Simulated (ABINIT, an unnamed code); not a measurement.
## CaS (Oldhamite): from Born charge to LO-TO splitting

Aim: work out the LO frequency and the static dielectric constant of CaS (Oldhamite) from one linear-response run, then check them.

Calculated with ABINIT 10.8.3; DFT LDA, scalar-relativistic, plane waves, PseudoDojo norm-conserving pseudopotentials.

The database entry behind the starting cell differs from later determinations by our own check (0.1 to 0.3 % short, probably kX units), so it need not match the best structure at ambient conditions.

**1. The relaxed structure**

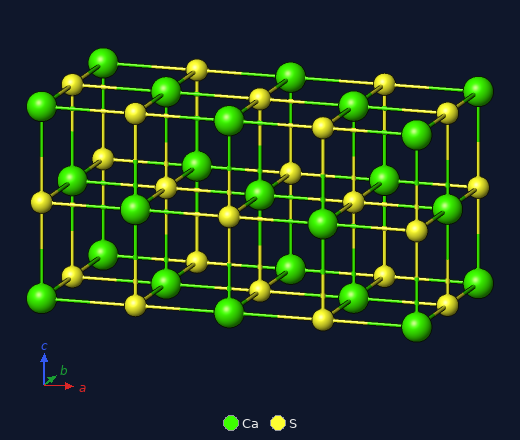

The starting structure, seen slightly off an axis (calcium green, sulfur yellow). 2×1×1 cells are drawn. This picture shows the conventional cell, with its axes. Some periodic images of atoms are drawn too.

Coordinates:

```cif
data_structure
_symmetry_space_group_name_H-M 'Fm-3m'
_symmetry_Int_Tables_number 225
_cell_length_a 5.5621
_cell_length_b 5.5621
_cell_length_c 5.5621
_cell_angle_alpha 90.000
_cell_angle_beta 90.000
_cell_angle_gamma 90.000
_cell_volume 172.08
loop_
_atom_site_label
_atom_site_type_symbol
_atom_site_symmetry_multiplicity
_atom_site_Wyckoff_symbol
_atom_site_fract_x
_atom_site_fract_y
_atom_site_fract_z
_atom_site_occupancy
Ca1 Ca 4 a 0.00000 0.00000 0.00000 1
S1 S 4 b 0.50000 0.00000 0.00000 1
```

This is the cell after its relaxation at this level of theory, not the database cell from which that began.

**2. What the response run gave**

A linear-response run on the relaxed cell, with the response to an electric field; only its zone-centre results are used. Cutoff 30 Ha, k mesh 6×6×6 with shifts.

Numbers of over 12 decimals in the logs are rounded to 6 here.

Log:

```text
[banners, grids, parts of the stress and lines that vanish by symmetry left out]
- input  file    -> dfpt_gamma.abi
- output file    -> dfpt_gamma.abo
- root for input  files -> dfpt_gammai
[...]
DATASET    1 : space group Fm -3 m (#225); Bravais cF (face-center cubic)
[...]
nfft =       64000          nkpt =         432
[...]
DATASET    2 : space group Fm -3 m (#225); Bravais cF (face-center cubic)
[...]
nfft =       64000          nkpt =         432
[...]
DATASET    3 : space group Fm -3 m (#225); Bravais cF (face-center cubic)
[...]
mpw =        2291          nfft =       64000          nkpt =         432
[...]
== DATASET  1 ==================================================================
[...]
cutoff_energies: {ecut:  30.0, pawecutdg:  -1.0, }
[...]
- 16.00000   6.00000  180309                  znucl, zion, pspdat
[...]
Perturbation : derivative vs k along direction   1
[...]
-ETOT  1  -15.149967535134     -1.515E+01 2.408E-01 0.000E+00
 ETOT  2  -15.346957507457     -1.970E-01 2.538E-02 0.000E+00
 ETOT  3  -15.354752803345     -7.795E-03 1.746E-03 0.000E+00
 ETOT  4  -15.355183837959     -4.310E-04 1.280E-04 0.000E+00
 ETOT  5  -15.355210898936     -2.706E-05 1.357E-05 0.000E+00
[...]
At SCF step   21   max residual=  1.00E-20 < tolwfr=  1.00E-20 =>converged.
[...]
Perturbation : derivative vs k along direction   2
[...]
-ETOT  1  -15.149967534854     -1.515E+01 2.408E-01 0.000E+00
[...]
At SCF step   21   max residual=  1.00E-20 < tolwfr=  1.00E-20 =>converged.
[...]
Perturbation : derivative vs k along direction   3
[...]
-ETOT  1  -15.149967534574     -1.515E+01 2.408E-01 0.000E+00
[...]
At SCF step   21   max residual=  1.00E-20 < tolwfr=  1.00E-20 =>converged.
[...]
1        1       1.4896136612   -0.0000000000
     1        2       0.7448068306   -0.0000000000
     1        3       0.7448068306    0.0000000000
     2        1       0.7448068306   -0.0000000000
     2        2       1.4896136612   -0.0000000000
     2        3       0.7448068306    0.0000000000
     3        1       0.7448068306    0.0000000000
     3        2       0.7448068306    0.0000000000
     3        3       1.4896136612    0.0000000000
[...]
== DATASET  2 ==================================================================
[...]
cutoff_energies: {ecut:  30.0, pawecutdg:  -1.0, }
[...]
Perturbation : displacement of atom   1   along direction   1
[...]
1    4   1    4         5.4000472319        -0.0000000000
   1    4   2    4         0.0000000000        -0.0000000000
   1    4   3    4        -0.0000000000        -0.0000000000
   2    4   1    4         0.0000000000        -0.0000000000
   2    4   2    4         5.4000472319        -0.0000000000
   2    4   3    4         0.0000000000        -0.0000000000
   3    4   1    4        -0.0000000000        -0.0000000000
   3    4   2    4         0.0000000000        -0.0000000000
   3    4   3    4         5.4000472319        -0.0000000000
  Effective charges, in cartesian coordinates,
[...]
1    1   1    4         2.3542154129         0.0000000000
   2    1   1    4        -0.0000000000         0.0000000000
   3    1   1    4         0.0000000000         0.0000000000
   1    2   1    4        -2.3538489799         0.0000000000
   2    2   1    4         0.0000000000         0.0000000000
[...]
Effective charges, in cartesian coordinates,
[...]
2    4   1    2         0.0000000000         0.0000000000
   3    4   1    2         0.0000000000         0.0000000000
   1    4   2    2         0.0000000000         0.0000000000
   2    4   2    2        -2.3538489286         0.0000000000
   3    4   2    2        -0.0000000000         0.0000000000
   1    4   3    2         0.0000000000         0.0000000000
   2    4   3    2        -0.0000000000         0.0000000000
   3    4   3    2        -2.3538489286         0.0000000000
  Phonon wavevector (reduced coordinates) :  0.00000  0.00000  0.00000
 Phonon energies in Hartree :
[...]
Phonon frequencies in cm-1    :
-  1.319938E+00  1.319938E+00  1.319938E+00  2.426853E+02  2.426853E+02
-  2.426853E+02
  Phonon at Gamma, with non-analyticity in the
[...]
Phonon energies in Hartree :
[...]
Phonon frequencies in cm-1    :
-  1.319938E+00  1.319938E+00  1.319970E+00  2.426853E+02  2.426853E+02
-  3.532537E+02
  Phonon at Gamma, with non-analyticity in the
[...]
Phonon energies in Hartree :
[...]
Phonon frequencies in cm-1    :
-  1.319938E+00  1.319938E+00  1.319970E+00  2.426853E+02  2.426853E+02
-  3.532537E+02
  Phonon at Gamma, with non-analyticity in the
[...]
Phonon energies in Hartree :
[...]
Phonon frequencies in cm-1    :
-  1.319938E+00  1.319938E+00  1.319970E+00  2.426853E+02  2.426853E+02
-  3.532537E+02
[...]
== DATASET  3 ==================================================================
[...]
cutoff_energies: {ecut:  30.0, pawecutdg:  -1.0, }
[...]
1          1       -0.000000000       -0.000000000       -0.000000000
[...]
1          2       -0.000000000       -0.000000000       -0.000000000
[...]
1          3       -0.000000000       -0.000000000       -0.000000000
[...]
2          1       -0.000000000       -0.000000000       -0.000000000
[...]
2          2       -0.000000000       -0.000000000       -0.000000000
[...]
2          3       -0.000000000       -0.000000000       -0.000000000
[...]
strten2     0.0000000000E+00  0.0000000000E+00  0.0000000000E+00
           strten3     0.0000000000E+00  0.0000000000E+00  0.0000000000E+00
================================================================================
```

```csv
quantity,value
cell volume Ω (Å³),43.019
mass of Ca (u),40.078
mass of S (u),32.060
"Born charge of Ca, raw (e)",2.354
"Born charge of S, raw (e)",-2.354
ε∞,5.400
ω(TO) after the sum rule (cm⁻¹),242.7
```

**3. The calculation**

The charges must sum to zero over the cell; taking off their mean, 0.000 e, leaves Z* = 2.354 e on Ca. In the polar mode Ca moves against S, so the reduced mass is μ = 40.08 × 32.06 / 72.14 = 17.812 u.

A longitudinal wave builds up a field that adds to the restoring force: ω(LO)² = ω(TO)² + 4π Z*² / (μ Ω ε∞), in Hartree atomic units. With μ = 32469 electron masses and Ω = 290.31 bohr³ the second term is 1.3681e-06 Ha², or 65899 cm⁻² (1 Ha = 219474.6 cm⁻¹).

So ω(LO) = √(58894 + 65899) = 353.3 cm⁻¹, and by the Lyddane-Sachs-Teller relation ε₀ = ε∞ (ω(LO)/ω(TO))² = 11.44.

**4. Check against the program**

The analysis program adds the same non-analytic term to the full matrix.

Log:

```text
[banners, grids, parts of the stress and lines that vanish by symmetry left out]
-outvars_anaddb: echo values of input variables ----------------------

 Flags :
[...]
Dielectric Tensor and Effective Charges
[...]
Effective charge tensors after
[...]
1          1       -0.000000000       -0.000000000       -0.000000000
[...]
1          2       -0.000000000       -0.000000000       -0.000000000
[...]
1          3       -0.000000000       -0.000000000       -0.000000000
[...]
2          1       -0.000000000       -0.000000000       -0.000000000
[...]
2          2       -0.000000000       -0.000000000       -0.000000000
[...]
2          3       -0.000000000       -0.000000000       -0.000000000
[...]
Phonon wavevector (reduced coordinates) :  0.00000  0.00000  0.00000
 Phonon energies in Hartree :
[...]
Phonon energies in meV     :
-  0.000000E+00  0.000000E+00  0.000000E+00  3.008878E+01  3.008878E+01
-  3.008878E+01
 Phonon frequencies in cm-1    :
-  0.000000E+00  0.000000E+00  0.000000E+00  2.426824E+02  2.426824E+02
-  2.426824E+02
 Phonon frequencies in Thz     :
-  0.000000E+00  0.000000E+00  0.000000E+00  7.275435E+00  7.275435E+00
-  7.275435E+00
 Phonon energies in Kelvin  :
-  0.000000E+00  0.000000E+00  0.000000E+00  3.491658E+02  3.491658E+02
-  3.491658E+02
[...]
-  1  0.00000000E+00  0.00000000E+00  2.75752759E-03
-     0.00000000E+00  0.00000000E+00  0.00000000E+00
-  2  0.00000000E+00  0.00000000E+00  2.75752721E-03
-     0.00000000E+00  0.00000000E+00  0.00000000E+00
[...]
-  1  0.00000000E+00 -2.75752759E-03  0.00000000E+00
-     0.00000000E+00  0.00000000E+00  0.00000000E+00
-  2  0.00000000E+00 -2.75752721E-03  0.00000000E+00
-     0.00000000E+00  0.00000000E+00  0.00000000E+00
[...]
-  1  2.75752759E-03  0.00000000E+00  0.00000000E+00
-     0.00000000E+00  0.00000000E+00  0.00000000E+00
-  2  2.75752721E-03  0.00000000E+00  0.00000000E+00
-     0.00000000E+00  0.00000000E+00  0.00000000E+00
[...]
-  1  1.18820095E-07  4.39427236E-07  2.46654574E-03
-     0.00000000E+00  0.00000000E+00  0.00000000E+00
-  2 -1.48508464E-07 -5.49222453E-07 -3.08283645E-03
-     0.00000000E+00  0.00000000E+00  0.00000000E+00
[...]
-  1  3.26876973E-07  2.46654572E-03 -4.39442979E-07
-     0.00000000E+00  0.00000000E+00  0.00000000E+00
-  2 -4.08550399E-07 -3.08283643E-03  5.49242129E-07
-     0.00000000E+00  0.00000000E+00  0.00000000E+00
[...]
-  1  2.46654576E-03 -3.26898137E-07 -1.18761857E-07
-     0.00000000E+00  0.00000000E+00  0.00000000E+00
-  2 -3.08283647E-03  4.08576851E-07  1.48435675E-07
[...]
-  4.379783E+01
 Phonon frequencies in cm-1    :
-  0.000000E+00  0.000000E+00  0.000000E+00  2.426824E+02  2.426824E+02
-  3.532533E+02
 Phonon frequencies in Thz     :
-  0.000000E+00  0.000000E+00  0.000000E+00  7.275435E+00  7.275435E+00
-  1.059027E+01
 Phonon energies in Kelvin  :
-  0.000000E+00  0.000000E+00  0.000000E+00  3.491658E+02  3.491658E+02
-  5.082527E+02
[...]
-  1  0.00000000E+00  0.00000000E+00  2.75752759E-03
[...]
-  2  0.00000000E+00  0.00000000E+00  2.75752721E-03
[...]
Phonon at Gamma, with non-analyticity in the
[...]
Phonon energies in Hartree :
[...]
Phonon energies in meV     :
-  0.000000E+00  0.000000E+00  0.000000E+00  3.008878E+01  3.008878E+01
-  4.379783E+01
 Phonon frequencies in cm-1    :
-  0.000000E+00  0.000000E+00  0.000000E+00  2.426824E+02  2.426824E+02
-  3.532533E+02
 Phonon frequencies in Thz     :
-  0.000000E+00  0.000000E+00  0.000000E+00  7.275435E+00  7.275435E+00
-  1.059027E+01
 Phonon energies in Kelvin  :
-  0.000000E+00  0.000000E+00  0.000000E+00  3.491658E+02  3.491658E+02
-  5.082527E+02
[...]
Phonon at Gamma, with non-analyticity in the
[...]
Phonon energies in Hartree :
[...]
Phonon energies in meV     :
-  0.000000E+00  0.000000E+00  0.000000E+00  3.008878E+01  3.008878E+01
-  4.379783E+01
 Phonon frequencies in cm-1    :
-  0.000000E+00  0.000000E+00  0.000000E+00  2.426824E+02  2.426824E+02
-  3.532533E+02
 Phonon frequencies in Thz     :
-  0.000000E+00  0.000000E+00  0.000000E+00  7.275435E+00  7.275435E+00
-  1.059027E+01
 Phonon energies in Kelvin  :
-  0.000000E+00  0.000000E+00  0.000000E+00  3.491658E+02  3.491658E+02
-  5.082527E+02
[...]
-  1  4.73413005E-07 -2.75752721E-03 -1.30186107E-06
[...]
-  2  4.73346947E-07 -2.75752690E-03 -1.30192689E-06
[...]
-  1  2.75752750E-03  4.73183513E-07  3.61902287E-07
[...]
-  2  2.75752719E-03  4.73249442E-07  3.61968231E-07
[...]
-  1  3.29081614E-04  1.55612854E-03 -1.88521016E-03
[...]
-  2 -4.11305892E-04 -1.94494256E-03  2.35624846E-03
[...]
-  1  1.98685783E-03 -1.27842195E-03 -7.08435875E-04
[...]
-  2 -2.48329379E-03  1.59784825E-03  8.85445546E-04
[...]
-         0.000000000       0.000000000       0.000000000
-         0.000000000       0.000000000       0.000000000
[...]
-         0.000000000       0.000000000       0.000000000
-         0.000000000       0.000000000       0.000000000
-         0.000000000       0.000000000       0.000000000
[...]
-         0.000000000       0.000000000       0.000000000
-         0.000000000       0.000000000       0.000000000
-         0.000000000       0.000000000       0.000000000
[...]
Direction                     Dielectric constant
[...]
0.00000   0.00000   1.00000     11.44177760
   1.00000   1.00000   1.00000     11.44177760
-
```

```csv
quantity,by hand,program
ω(LO) (cm⁻¹),353.3,353.2
ε₀,11.44,11.44
```

**5. What came out**

| Property | Result |
| --- | --- |
| TO mode | 242.7 cm⁻¹ |
| LO mode | 353.2 cm⁻¹ |
| static dielectric constant | 11.44 |

In words: The LO mode of CaS (Oldhamite) lies at 353 cm⁻¹, 111 cm⁻¹ above the TO mode; the formula meets the program within 0.1 cm⁻¹, as it must for a cubic crystal with one polar mode. ω(LO)² − ω(TO)² goes with Z*²/ε∞: an error of 5 % in ε∞ would move the LO mode by 4.5 cm⁻¹, and semilocal functionals tend to overestimate ε∞. These are harmonic values at zero temperature, at the volume of this functional, for the structure held cubic; stability elsewhere in the zone is no part of this calculation.

Measured cost of this study's runs, whether or not they are used above (ABINIT, LDA, CaS, 2 atoms, k-mesh 6×6×6, cutoff 30 Ha), on shared hosts:

| run | hardware | wall time |
| --- | --- | --- |
| single point | 4 MPI ranks of Intel Xeon at 2.70GHz | 11 s |
| zone-centre linear response | 4 MPI ranks of Intel Xeon at 2.70GHz | 23 min |
| zone-centre analysis | 1 thread of Intel Xeon at 2.70GHz | 1.7 s |

Each time is that of one step. Some steps read the files of earlier runs, which need not all be listed here.

[Host names and launcher messages were left out of these logs when they were recorded.]

[Logs are printed without paths, hosts, clocks, repeated set-up lines and the standing remarks that a program may print on its own settings, such as how far it seeks lower states.]

[Hosts, paths, dates, database ids (printed as entryN), source tags and the programs' standing remarks are cut or masked in the printed files.]
